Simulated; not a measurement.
# TiSi2: a test of stability by relaxation, part 3 of 4

The task, for TiSi2: disturb the structure and relax it again.

DFT PBEsol, scalar-relativistic, plane waves, PAW. The steps go on from the part before.

### Step 7. Breaking the symmetry

All atoms moved at random, sigma 0.15 Å a component. Displacements in the unstrained cell, with the mean shift removed:

| atom | ux (Å) | uy (Å) | uz (Å) |
| --- | --- | --- | --- |
| Ti1 | -0.175 | -0.026 | -0.115 |
| Ti2 | -0.136 | -0.037 | 0.047 |
| Si3 | 0.007 | -0.026 | 0.258 |
| Si4 | 0.020 | -0.252 | -0.283 |
| Si5 | -0.052 | 0.151 | -0.024 |
| Si6 | 0.336 | 0.190 | 0.117 |

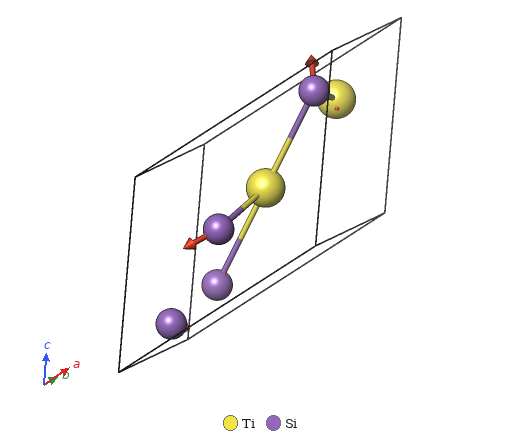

The displacements as arrows, enlarged. Each atom of the cell is drawn once.

### Step 8. The disturbed cell, one point

Input file input.yaml:

```yaml
crystal:
  lattice:
    - [0.0, 4.0910612953, 4.2480470636]
    - [2.3808780418, 0.0, 4.2480470636]
    - [2.3808780418, 4.0910612953, 0.0]
  atoms:
    - { symbol: Ti, position: [0.7699459589, 0.7030222157, 0.7236532992] }
    - { symbol: Ti, position: [0.5296735083, 0.481475497, 0.4612282877] }
    - { symbol: Si, position: [0.1118991314, 0.4487645523, 0.0541495384] }
    - { symbol: Si, position: [0.3454966106, 0.08788041, 0.4205336634] }
    - { symbol: Si, position: [0.1903714901, 0.8038744004, 0.1742414104] }
    - { symbol: Si, position: [0.8026133007, 0.2249829245, 0.9161938009] }
basis:
  ecutwfc: 420
kpoints:
  mp_grid: { grid: [10, 10, 10] }
hamiltonian:
  xc: pbesol
scf:
  occupations: { method: gaussian, width: 0.15 }
output:
  forces: true
  stress: true
  eigenvalues: true
```

On the command line:

```
> dft run input.yaml --threads 2 --pin off --max-ram 5120MiB --backend cpu --events-out ev --progress --plain --runs-dir out
```

The program printed (excerpt; [...] marks lines left out):

```text
Warning: RAYON_NUM_THREADS=2 ignored (pool sized by the plan → 2); use --threads N
[...]
Pseudopotentials: kind: paw
Pseudopotential: Ti, paw, valence charge 12, recommended cutoff 420 eV (normal), Ti.paw
Pseudopotential: Si, paw, valence charge 4, recommended cutoff 420 eV (normal), Si.paw
Functional definition: PBEsol
[...]
Crystal: 6 atoms, lattice volume = 82.755 Å³
[...]
  atom   3  Si    -0.47107774    -0.71627516    -2.06350204
  atom   4  Si    -1.04779151     0.98717512     2.11433832
  atom   5  Si     1.13420788    -1.28678100     0.69278317
  atom   6  Si    -4.69605130    -0.50726855    -3.82977497
[...]
--- Stress (GPa, compression-positive) ---
       16.414731       1.135063       0.543070
        1.135064       6.153497      -6.921444
        0.543068      -6.921442      14.437733
  P = ⅓ Tr σ = 12.3353 GPa (123.353 kbar)
--- Band table (eV; the first three rows and the last of 504) ---
[... band rows left out ...]
[...]
```

Run time: 23 s. Hardware: 2 threads of Intel Xeon 6975P-C (Granite Rapids), shared host; peak memory 1.1 GiB.

### Step 9. The same system, input altered

Changes to input.yaml since step 8:

```diff
@@ -6,3 +6,3 @@
   atoms:
-    - { symbol: Ti, position: [0.7699459589, 0.7030222157, 0.7236532992] }
+    - { symbol: TIx, position: [0.7699459589, 0.7030222157, 0.7236532992] }
     - { symbol: Ti, position: [0.5296735083, 0.481475497, 0.4612282877] }
@@ -20,5 +20,6 @@
   occupations: { method: gaussian, width: 0.15 }
+  max_iter: 100
 output:
   forces: true
+  eigenvalues: true
   stress: true
-  eigenvalues: true
```

On the command line:

```
> dft run input.yaml --threads 2 --pin off --max-ram 5120MiB --backend cpu --events-out ev --progress --plain --runs-dir out
```

The program printed:

```text
Error: YAML parse error: error: line 7 column 17: `TIx` is not an element symbol (H … Og, case-exact)
 --> <input>:7:17
  |
5 |     - [2.3808780418, 4.0910612953, 0.0]
6 |   atoms:
7 |     - { symbol: TIx, position: [0.7699459589, 0.7030222157, 0.7236532992] }
  |                 ^ `TIx` is not an element symbol (H … Og, case-exact)
8 |     - { symbol: Ti, position: [0.5296735083, 0.481475497, 0.4612282877] }
9 |     - { symbol: Si, position: [0.1118991314, 0.4487645523, 0.0541495384] }
  |
```

Wall time 0.02 s (2 threads of Intel Xeon 6975P-C (Granite Rapids), shared host); peak memory 0.027 GiB.

### Step 10. Why it ended so

Nothing was computed: the input was turned down at the start. It says: «line 7 column 17: `TIx` is not an element symbol (H … Og, case-exact)»

One of the atoms is labelled with something that isn't a chemical symbol in the accepted spelling.

Remedy: write the element's symbol correctly.

### Step 11. Relaxation of the disturbed structure

Changes to input.yaml since step 8:

```diff
@@ -24 +24,6 @@
   eigenvalues: true
+relax:
+  adjacent_minimum: "off"
+  f_tol: 0.01
+  max_steps: 80
+  cell: { stress_tol: 0.1 }
```

On the command line:

```
> dft run input.yaml --threads 2 --pin off --max-ram 5120MiB --backend cpu --events-out ev --progress --plain --runs-dir out
```

The program printed:

```text
Warning: RAYON_NUM_THREADS=2 ignored (pool sized by the plan → 2); use --threads N
[... 7 set-up lines as earlier in the session ...]
Crystal: 6 atoms, lattice volume = 82.755 Å³
Basis set: ecut = 420 eV, 1601 PW (Γ), exchange–correlation on 80×72×64 points (8 copies of the dense FFT grid, shifted against one another)
Bands: 26, of which v1, the nominal top of the filled ones, is band 20 counted from 1 (19 counted from 0)
[... 2 set-up lines as earlier in the session ...]
k-points: 504 of 1000 (time reversal used)
[... 10 set-up lines as earlier in the session ...]
SCF iter   1: F=—  HF=-7435.357930 eV  |F-HF|=—  |Δ(HF+E_count)|=         —  Δρ=5.45e-3  dr2=2.52e-2  ethr=1.77e-3  ⟨swp⟩=5.8  Hψ=64810  notcnv=0
preconditioner: auto → Kerker (q_TF=auto, 2.417 Å⁻¹)  [metal: Δε(μ)=0.004 eV  Ē_g=6.406 eV  σ=0.150 eV  W_gap=0.01  n_scr=16 (ndim 8)  ℏωp=20.0 eV  f_vac=0.000  D(μ)=2.47/eV (n_scr^D=16)]
SCF iter   2: F=—  HF=-7435.352871 eV  |F-HF|=—  |Δ(HF+E_count)|=   5.06e-3  Δρ=3.02e-3  dr2=9.11e-3  ethr=6.31e-5  ⟨swp⟩=1.0  Hψ=17136  notcnv=0
SCF iter   3: F=—  HF=-7435.350561 eV  |F-HF|=—  |Δ(HF+E_count)|=   2.31e-3  Δρ=4.22e-4  dr2=1.90e-4  ethr=2.28e-5  ⟨swp⟩=2.1  Hψ=17117  notcnv=0
SCF iter   4: F=—  HF=-7435.350504 eV  |F-HF|=—  |Δ(HF+E_count)|=   5.78e-5  Δρ=1.07e-4  dr2=9.68e-6  ethr=4.75e-7  ⟨swp⟩=2.1  Hψ=18537  notcnv=0
SCF iter   5: F=—  HF=-7435.350502 eV  |F-HF|=—  |Δ(HF+E_count)|=   1.46e-6  Δρ=2.49e-5  dr2=5.96e-7  ethr=2.42e-8  ⟨swp⟩=2.1  Hψ=18244  notcnv=0
SCF iter   6: F=-7435.350502 eV  HF=-7435.350502 eV  |F-HF|=1.89e-8  |Δ(HF+E_count)|=   1.12e-7  Δρ=5.46e-6  dr2=2.87e-8  ethr=2.50e-10  ⟨swp⟩=8.5  Hψ=57943  notcnv=0
SCF 1 converged in 6 iterations: F = -7435.350502 eV  dr2 = 2.87e-8
relax step   1: F+E_penalty+E_count = -7435.35050202 eV  Δ(F+E_penalty+E_count) = +0.000e0 eV  max|allowed force component| = 4.696e0 eV/Å  Δτ_max = 0.0000 Å  P = +12.335 GPa  Ω = 82.755 Å³  (6 SCF iters, dr2 threshold 1.00e-7 eV, accepted)
Crystal: 6 atoms, lattice volume = 78.786 Å³
Basis set: ecut = 420 eV, 1543 PW (Γ), exchange–correlation on 80×72×64 points (8 copies of the dense FFT grid, shifted against one another)
[... 2 set-up lines as earlier in the session ...]
iter 1 solved again at ethr=1.93e-3 eV; its pass at ethr=3.10e-3 eV (dr2=7.73e-1 eV) is discarded
SCF iter   1: F=—  HF=-7437.403204 eV  |F-HF|=—  |Δ(HF+E_count)|=         —  Δρ=2.27e-2  dr2=7.84e-1  ethr=1.93e-3  ⟨swp⟩=1.0  Hψ=76070  notcnv=0
preconditioner: auto → Kerker (q_TF=auto, 2.437 Å⁻¹)  [metal: Δε(μ)=0.007 eV  Ē_g=6.669 eV  σ=0.150 eV  W_gap=0.03  n_scr=16 (ndim 8)  ℏωp=20.5 eV  f_vac=0.000  D(μ)=2.23/eV (n_scr^D=16)]
SCF iter   2: F=—  HF=-7437.245745 eV  |F-HF|=—  |Δ(HF+E_count)|=   1.57e-1  Δρ=1.31e-2  dr2=2.93e-1  ethr=1.93e-3  ⟨swp⟩=2.0  Hψ=15938  notcnv=0  defer=1
SCF iter   3: F=—  HF=-7437.154298 eV  |F-HF|=—  |Δ(HF+E_count)|=   9.14e-2  Δρ=1.53e-3  dr2=1.89e-3  ethr=7.33e-4  ⟨swp⟩=2.1  Hψ=21506  notcnv=0  defer=1
SCF iter   4: F=—  HF=-7437.153935 eV  |F-HF|=—  |Δ(HF+E_count)|=   3.63e-4  Δρ=5.75e-4  dr2=2.88e-4  ethr=4.73e-6  ⟨swp⟩=2.1  Hψ=20487  notcnv=0  defer=1
SCF iter   5: F=—  HF=-7437.153877 eV  |F-HF|=—  |Δ(HF+E_count)|=   5.89e-5  Δρ=1.07e-4  dr2=1.06e-5  ethr=7.19e-7  ⟨swp⟩=2.3  Hψ=17998  notcnv=0  defer=1
SCF iter   6: F=-7437.153874 eV  HF=-7437.153874 eV  |F-HF|=1.79e-7  |Δ(HF+E_count)|=   2.61e-6  Δρ=2.19e-5  dr2=2.91e-7  ethr=1.50e-9  ⟨swp⟩=5.5  Hψ=69389  notcnv=0
SCF 2 converged in 6 iterations: F = -7437.153874 eV  dr2 = 2.91e-7
relax step   2: F+E_penalty+E_count = -7437.15387376 eV  Δ(F+E_penalty+E_count) = -1.803e0 eV  max|allowed force component| = 1.977e0 eV/Å  Δτ_max = 0.1932 Å  P = +10.325 GPa  Ω = 78.786 Å³  energy of the carried Pulay correction = +8.057e-4 eV  (6 SCF iters, dr2 threshold 6.00e-7 eV, accepted)
Crystal: 6 atoms, lattice volume = 82.012 Å³
iter 1 solved again at ethr=2.89e-4 eV; its pass at ethr=3.10e-3 eV (dr2=1.16e-1 eV) is discarded
SCF iter   1: F=—  HF=-7437.792946 eV  |F-HF|=—  |Δ(HF+E_count)|=         —  Δρ=1.04e-2  dr2=1.17e-1  ethr=2.89e-4  ⟨swp⟩=1.0  Hψ=71256  notcnv=0
preconditioner: auto → Kerker (q_TF=auto, 2.421 Å⁻¹)  [metal: Δε(μ)=0.001 eV  Ē_g=6.508 eV  σ=0.150 eV  W_gap=0.00  n_scr=16 (ndim 8)  ℏωp=20.1 eV  f_vac=0.000  D(μ)=2.22/eV (n_scr^D=16)]
SCF iter   2: F=—  HF=-7437.769848 eV  |F-HF|=—  |Δ(HF+E_count)|=   2.31e-2  Δρ=6.10e-3  dr2=4.26e-2  ethr=2.89e-4  ⟨swp⟩=1.0  Hψ=13104  notcnv=0
SCF iter   3: F=—  HF=-7437.756975 eV  |F-HF|=—  |Δ(HF+E_count)|=   1.29e-2  Δρ=5.72e-4  dr2=2.33e-4  ethr=1.06e-4  ⟨swp⟩=2.1  Hψ=18823  notcnv=0
SCF iter   4: F=—  HF=-7437.756943 eV  |F-HF|=—  |Δ(HF+E_count)|=   3.14e-5  Δρ=2.07e-4  dr2=3.12e-5  ethr=5.81e-7  ⟨swp⟩=2.3  Hψ=20469  notcnv=0
SCF iter   5: F=—  HF=-7437.756939 eV  |F-HF|=—  |Δ(HF+E_count)|=   4.65e-6  Δρ=4.81e-5  dr2=2.01e-6  ethr=7.79e-8  ⟨swp⟩=2.8  Hψ=21616  notcnv=0
SCF iter   6: F=-7437.756938 eV  HF=-7437.756938 eV  |F-HF|=1.94e-8  |Δ(HF+E_count)|=   4.50e-7  Δρ=8.17e-6  dr2=3.97e-8  ethr=1.50e-9  ⟨swp⟩=6.5  Hψ=57886  notcnv=0
SCF 3 converged in 6 iterations: F = -7437.756938 eV  dr2 = 3.97e-8
relax step   3: F+E_penalty+E_count = -7437.75693821 eV  Δ(F+E_penalty+E_count) = -6.031e-1 eV  max|allowed force component| = 4.547e-1 eV/Å  Δτ_max = 0.1719 Å  P = +1.547 GPa  Ω = 82.012 Å³  energy of the carried Pulay correction = +1.479e-4 eV  (6 SCF iters, dr2 threshold 6.00e-7 eV, accepted)
[... 12 lines left out ...]
relax step   4: F+E_penalty+E_count = -7437.79919082 eV  Δ(F+E_penalty+E_count) = -4.225e-2 eV  max|allowed force component| = 5.354e-2 eV/Å  Δτ_max = 0.0545 Å  P = -0.050 GPa  Ω = 82.797 Å³  energy of the carried Pulay correction = -8.462e-6 eV  (6 SCF iters, dr2 threshold 6.00e-7 eV, accepted)
[... 12 lines left out ...]
relax step   5: F+E_penalty+E_count = -7437.80280762 eV  Δ(F+E_penalty+E_count) = -3.617e-3 eV  max|allowed force component| = 1.111e-2 eV/Å  Δτ_max = 0.0078 Å  P = -0.080 GPa  Ω = 82.795 Å³  energy of the carried Pulay correction = -7.940e-6 eV  (6 SCF iters, dr2 threshold 6.00e-7 eV, accepted)
[... 12 lines left out ...]
relax step   6: F+E_penalty+E_count = -7437.80285952 eV  Δ(F+E_penalty+E_count) = -5.190e-5 eV  max|allowed force component| = 8.031e-4 eV/Å  Δτ_max = 0.0016 Å  P = -0.006 GPa  Ω = 82.763 Å³  energy of the carried Pulay correction = -1.642e-6 eV  (6 SCF iters, dr2 threshold 5.84e-8 eV, accepted)
[... 1 set-up line as earlier in the session ...]
iter 1 solved again at ethr=5.59e-8 eV; its pass at ethr=3.10e-3 eV (dr2=2.24e-5 eV) is discarded
SCF iter   1: F=—  HF=-7437.802861 eV  |F-HF|=—  |Δ(HF+E_count)|=         —  Δρ=2.92e-7  dr2=5.64e-11  ethr=5.59e-8  ⟨swp⟩=3.1  Hψ=96616  notcnv=0
eigensolver tolerance schedule: the retry pair's looser diagonalisation over-reported the residual by 396773.92 of it (diagonalisation noise at an unbounded share of the residual, at the tolerance the schedule requests for it); recorded, not acted on — ethr = c·dr2/N_el stays at c = 1.0e-1
SCF iter   2: F=—  HF=-7437.802861 eV  |F-HF|=—  |Δ(HF+E_count)|=   5.63e-7  Δρ=1.30e-7  dr2=7.79e-12  ethr=1.00e-12  ⟨swp⟩=3.0  Hψ=28320  notcnv=0
iter 3 did not close the SCF: its close was put off for the readings that it lacked (scf_convergence_deferred on its scf_iter line)
SCF iter   3: F=-7437.802861 eV  HF=-7437.802861 eV  |F-HF|=1.82e-12  |Δ(HF+E_count)|=  2.73e-12  Δρ=8.28e-8  dr2=3.60e-12  ethr=1.00e-12  ⟨swp⟩=1.0  Hψ=13104  notcnv=0
iter 4 did not close the SCF: its close was put off for the readings that it lacked (scf_convergence_deferred on its scf_iter line)
SCF iter   4: F=-7437.802861 eV  HF=-7437.802861 eV  |F-HF|=0.00e0  |Δ(HF+E_count)|=  2.73e-12  Δρ=6.28e-9  dr2=4.34e-14  ethr=1.00e-12  ⟨swp⟩=1.0  Hψ=13104  notcnv=0
iter 5 did not close the SCF: its close was put off for the readings that it lacked (scf_convergence_deferred on its scf_iter line)
SCF iter   5: F=-7437.802861 eV  HF=-7437.802861 eV  |F-HF|=0.00e0  |Δ(HF+E_count)|=  9.09e-13  Δρ=2.98e-9  dr2=3.35e-15  ethr=1.00e-12  ⟨swp⟩=1.0  Hψ=13104  notcnv=0
iter 6 did not close the SCF: its close was put off for the readings that it lacked (scf_convergence_deferred on its scf_iter line)
SCF iter   6: F=-7437.802861 eV  HF=-7437.802861 eV  |F-HF|=9.09e-13  |Δ(HF+E_count)|=  9.09e-13  Δρ=1.24e-9  dr2=1.18e-15  ethr=1.00e-12  ⟨swp⟩=1.0  Hψ=13104  notcnv=0
SCF iter   7: F=-7437.802861 eV  HF=-7437.802861 eV  |F-HF|=0.00e0  |Δ(HF+E_count)|=  9.09e-13  Δρ=7.18e-10  dr2=3.05e-16  ethr=1.00e-12  ⟨swp⟩=1.1  Hψ=28693  notcnv=0
SCF 7 converged in 7 iterations: F = -7437.802861 eV  dr2 = 3.05e-16
relax step   7: F+E_penalty+E_count = -7437.80286144 eV  Δ(F+E_penalty+E_count) = -1.921e-6 eV  max|allowed force component| = 8.042e-4 eV/Å  Δτ_max = 0.0000 Å  P = -0.007 GPa  Ω = 82.763 Å³  stress off target by 3.72e-2 GPa  SCF on the basis re-selected at this cell (its energy is not comparable with the rows above)  (7 SCF iters)
basis re-selected at this cell: Δ(F+E_penalty+E_count) = -1.921e-6 eV, ΔP = -0.001 GPa vs the last step (what re-selecting the basis moved, of the pressure what is left beyond the Pulay correction that the steps carried, after the strain that the cell walked since its last selection, with what the two solves' SCF thresholds leave and, on support functions, any second-order correction that the steps lacked; it is no measure of the basis error at this ecutwfc). This SCF's stress stands 3.72e-2 GPa from its target on what of the cell is left free (relax.cell.stress_tol is 1.00e-1 GPa) and its largest allowed force component is 8.04e-4 eV/Å (relax.f_tol is 1.00e-2 eV/Å): within both
SCF converged after 7 iterations
Free energy (F): -7437.802861 eV
Harris-Foulkes:  -7437.802861 eV  (|F-HF|=0.00e0)
Internal energy: -7437.778599 eV  (E = F + TS)
E sigma→0 (E₀):  -7437.790730 eV
Entropy (-TS):   -0.024263 eV (-4.044 meV/atom)
Fermi energy:    12.746750 eV
--- Per-component energies (eV) ---
  E_band       = -206.332337
  E_kinetic    = 721.491252
  E_local      = -2013.342373  (includes V_loc(G=0)·N_el)
  E_nonlocal   = 120.112861
  E_hartree    = 879.699612
  E_xc         = -421.393762
  E_vxc        = -442.545602  (∫ρ·V_xc dr)
  E_paw        = -4040.783065  (= ΣΔE_a)
  E_vpaw       = -351.447916  (= ΣTr[D̂ρ^β])
  E_aug_tail   = 0.000217  (compensation charges beyond the density's cutoff)
  E_ewald      = -2683.968351
  E_core_change = 0.405011  (= ΣΔE_core)
  E_smearing   = -0.024263  (= −TS)
  E_closure    = -0.000000  (closes the sum)
  Σ components = -7437.802861   (vs F -7437.802861, Δ=0.00e0)
--- Forces (eV/Å), atoms counted from 1 ---
  atom   1  Ti    -0.00002653     0.00001030    -0.00004058
  atom   2  Ti     0.00004498     0.00010939     0.00001334
  atom   3  Si    -0.00002631    -0.00073418     0.00005575
  atom   4  Si     0.00004160     0.00074405    -0.00007774
  atom   5  Si    -0.00000743     0.00067461    -0.00001648
  atom   6  Si    -0.00002630    -0.00080416     0.00006571
  max |Σ_I F_I| component: 9.13e-10 eV/Å
--- Stress (GPa, compression-positive) ---
       -0.002724       0.000527      -0.000316
        0.000527      -0.037188      -0.000550
       -0.000316      -0.000550       0.017608
  P = ⅓ Tr σ = -0.0074 GPa (-0.074 kbar)
--- Band table (eV; the first three rows and the last of 504) ---
  k-point 0: bands = ["-43.1963", "-43.1649", "-19.7067", "-19.6848", "-19.6076", "-19.5916", "-19.5700", "-19.5633", "0.0819", "5.9836", "7.0629", "7.3018", "7.6988", "8.9216", "9.0173", "10.1963", "10.4465", "10.7246", "10.9809", "11.3602", "11.8003", "14.8405", "15.9353", "16.1893", "16.1972", "16.2843"]
  k-point 1: bands = ["-43.1957", "-43.1655", "-19.7062", "-19.6846", "-19.6103", "-19.5916", "-19.5698", "-19.5633", "0.1891", "5.8440", "6.5335", "7.2220", "8.0023", "8.9532", "9.1959", "10.1485", "10.3904", "10.6759", "11.3546", "11.3944", "11.7792", "14.7345", "15.8881", "15.9553", "16.1863", "16.2958"]
  k-point 2: bands = ["-43.1940", "-43.1671", "-19.7057", "-19.6829", "-19.6181", "-19.5912", "-19.5699", "-19.5623", "0.5041", "5.5010", "5.6994", "7.1473", "8.0130", "8.8564", "9.7187", "9.8034", "10.8124", "10.9412", "11.5581", "11.5966", "12.0359", "14.4290", "15.5865", "15.6710", "15.8481", "15.9385"]
  k-point 503: bands = ["-43.1881", "-43.1727", "-19.7089", "-19.6686", "-19.6478", "-19.5803", "-19.5779", "-19.5579", "2.0771", "3.2373", "4.9753", "6.9534", "7.6893", "8.1320", "10.1328", "10.2662", "10.7795", "11.6644", "12.7116", "12.8908", "13.7795", "14.1430", "14.4839", "15.0400", "15.4530", "15.4618"]
--- Relaxed structure (6 steps of the walk, 6 accepted, 1 SCFs on fresh bases) ---
  F+E_penalty+E_count = -7437.80286144 eV   max|allowed force component| = 8.042e-4 eV/Å   (the final SCF, on the basis selected at the relaxed cell)
  cell:  # Å, volume = 82.7629 Å³
    - [-3.2064805139105008e-6, 4.091217631877448, 4.248532857939889]
    - [2.3807771104205995, 1.2722819979483022e-5, 4.248518808171951]
    - [2.380764707528917, 4.091195824859304, 1.9204026609294393e-5]
  atoms:
    - { symbol: Ti, position: [0.7499993590222058, 0.7500009538601424, 0.7500007119942292] }
    - { symbol: Ti, position: [0.49999945829754205, 0.5000003468243212, 0.49999823742759664] }
    - { symbol: Si, position: [0.08623663171083212, 0.4137618002833088, 0.08624031328595133] }
    - { symbol: Si, position: [0.41376236959334, 0.086239210579943, 0.4137598779752097] }
    - { symbol: Si, position: [0.16376296748772334, 0.8362376222805832, 0.16376119785068388] }
    - { symbol: Si, position: [0.8362392138883581, 0.16376006607170196, 0.8362396614663292] }
```

It took 3.2 min on 2 threads of Intel Xeon 6975P-C (Granite Rapids), shared host; peak memory 1.2 GiB.

Relaxation path:

```
step  energy from step 1 (eV/cell)  largest force component (eV/Å)  pressure (GPa)  volume (Å³)
   1                        0.0000                          4.6961           12.34        82.75
   2                       -1.8034                          1.9766           10.32        78.79
   3                       -2.4064                          0.4547            1.55        82.01
   4                       -2.4487                          0.0535           -0.05        82.80
   5                       -2.4523                          0.0111           -0.08        82.79
   6                       -2.4524                          0.0008           -0.01        82.76
   7                       -2.4524                          0.0008           -0.01        82.76
```

Step 1 is the start. Step 7 repeats the geometry before it on a plane-wave basis chosen anew for that cell, so its energy need not be comparable with the rows above.

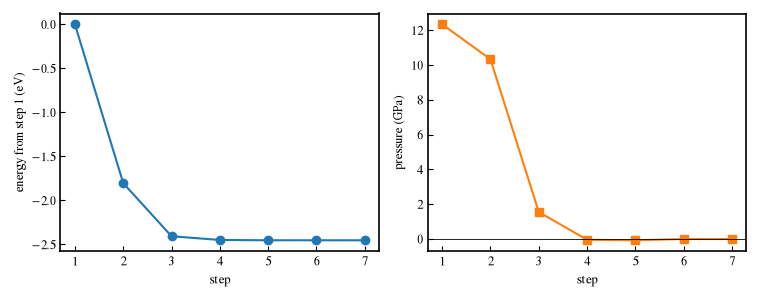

Energy and pressure along the relaxation.

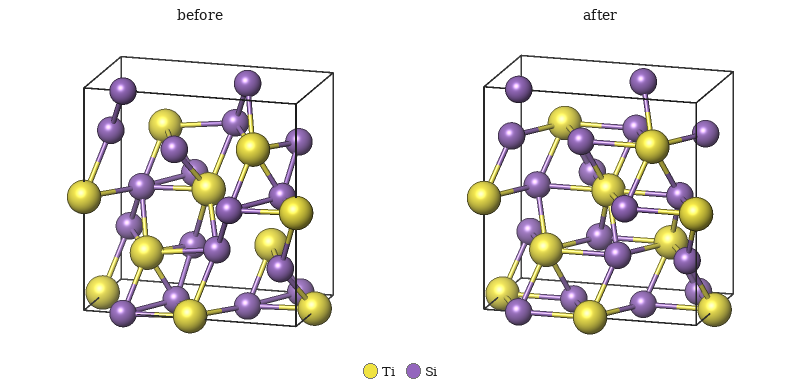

The structure before (left) and after (right) the relaxation, drawn at the same scale.

|  | before | after | change |
| --- | --- | --- | --- |
| a (Å) | 5.898 | 5.898 | 0.0 % |
| b (Å) | 4.870 | 4.870 | 0.0 % |
| c (Å) | 4.733 | 4.733 | 0.0 % |
| volume (Å³/atom) | 13.79 | 13.79 | 0.0 % |
| shortest distance (Å) | 2.210 | 2.516 | +13.8 % |
| space group (0.01 Å) | P1 | Fddd | changed |

(Part 3 of 4 ends here.)
